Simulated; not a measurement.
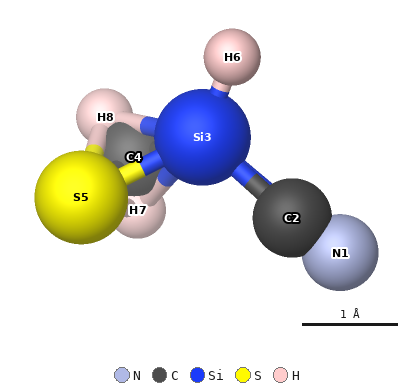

Fig. 1: The input geometry (ball-and-stick view, seen at a tilt; atoms are numbered from 1 in the order of the input).

**C$_{2}$H$_{3}$NSSi: single-point calculation**

- system: C$_{2}$H$_{3}$NSSi
- method: UKS rPW86-PBE-d3bjatm/def2-TZVPD

Some settings of this run were made unusual or wrong on purpose. The geometry comes from this level: PBE0-D4/def2-TZVP. Figures and captions count atoms from 1; the log counts them from 0 in places.

**Log**
```
Functional definition: rPW86-PBE
  name "rPW86-PBE"
  cite "Murray, Lee & Langreth, J. Chem. Theory Comput. 5, 2754 (2009) doi:10.1021/ct900365q"
  cite "Perdew, Burke & Ernzerhof, Phys. Rev. Lett. 77, 3865 (1996) doi:10.1103/PhysRevLett.77.3865"
  parent pbe
  exchange = rpw86_x
  correlation = pbe_c
1248 factors; their error is unknown
mean field evaluation 1: about -22199.8732 eV, gradient 1.4e2 eV
mean field evaluation 2: about -21794.7887 eV, gradient 2.9e2 eV
mean field evaluation 4: about -22255.0505 eV, gradient 4.3e1 eV
mean field evaluation 8: about -22262.8627 eV, gradient 2.5e-1 eV
mean field evaluation 16: about -22262.8446 eV, gradient 8.4e-4 eV
mean field -22262.84462787 eV, -818.1444497760 hartree, gradient 3.2e-5 eV, S^2 0.000000; 0 other end points of the search recorded, 0 dependent functions left out
the calculation of the forces begins
reference -22262.84476097 eV, -818.1444546674 hartree; 26, 26 occupied and 201, 201 virtual orbitals, 1248 factors
Total energy: -22263.10362200 eV, -818.1539676350 hartree
Relativity: scalar
Atom 0 at    -1.491712    -0.848114     0.692313 Å, force  -256.290109  -325.718639   127.955927 eV/Å
Atom 1 at    -1.122958    -0.376750     0.506101 Å, force   219.559390   297.325049  -116.483013 eV/Å
Atom 2 at    -0.115582     0.376118     0.262835 Å, force   -15.783477    17.903770    36.773146 eV/Å
Atom 3 at     0.775921    -0.149573    -0.402780 Å, force   -39.242340   -38.370748    12.202414 eV/Å
Atom 4 at     0.032455     0.592698    -1.140683 Å, force   -16.116666    32.850107   -73.082997 eV/Å
Atom 5 at     0.047862     0.906326     1.011232 Å, force     7.616389    23.010111    31.578535 eV/Å
Atom 6 at     0.701121    -0.744674    -0.703425 Å, force    -2.845959   -49.417184   -21.449251 eV/Å
Atom 7 at     1.283372     0.078204    -0.397328 Å, force   103.102773    42.417534     2.505241 eV/Å
Dipole moment:     0.468673     0.130882    -0.017162 e Å
```

This output came from the following input.

**Input file**
```yaml
crystal:
  periodic: [false, false, false]
  atoms:
    - {symbol: N, position_ang: [-1.491712, -0.848114, 0.692313]}
    - {symbol: C, position_ang: [-1.122958, -0.376750, 0.506101]}
    - {symbol: Si, position_ang: [-0.115582, 0.376118, 0.262835]}
    - {symbol: C, position_ang: [0.775921, -0.149573, -0.402780]}
    - {symbol: S, position_ang: [0.032455, 0.592698, -1.140683]}
    - {symbol: H, position_ang: [0.047862, 0.906326, 1.011232]}
    - {symbol: H, position_ang: [0.701121, -0.744674, -0.703425]}
    - {symbol: H, position_ang: [1.283372, 0.078204, -0.397328]}
basis:
  gaussian: {orbitals: def2-TZVPD}
magnetization: {spin_polarized: true, initial_magnetization: 0}
hamiltonian: {xc: {name: rPW86-PBE}, dispersion: d3bjatm, pseudopotentials: {relativity: scalar}}
output: {forces: true}
```

Command:
```bash
dft run in.yaml --threads 2 --pin off --events-out ev --progress --plain --max-ram 4352MiB
```

**Outcome**

```tsv
quantity	value
outcome	converged
total energy	−22263.1036 eV
mean-field energy	−22262.8448 eV
dispersion energy	−0.2589 eV
SCF solution under orbital rotations	stable
largest force (length of the vector)	433.763 eV/Å
dipole moment	2.34 D
hardware	2 threads of Arm Neoverse V1, 23 GiB of memory available, shared host
wall time	27 s (CPU time 53 s)
peak memory	0.49 GiB
```

The input was spoiled on purpose: squeeze. The run converged all the same; its numbers are those of the faulty input and shouldn't be used.
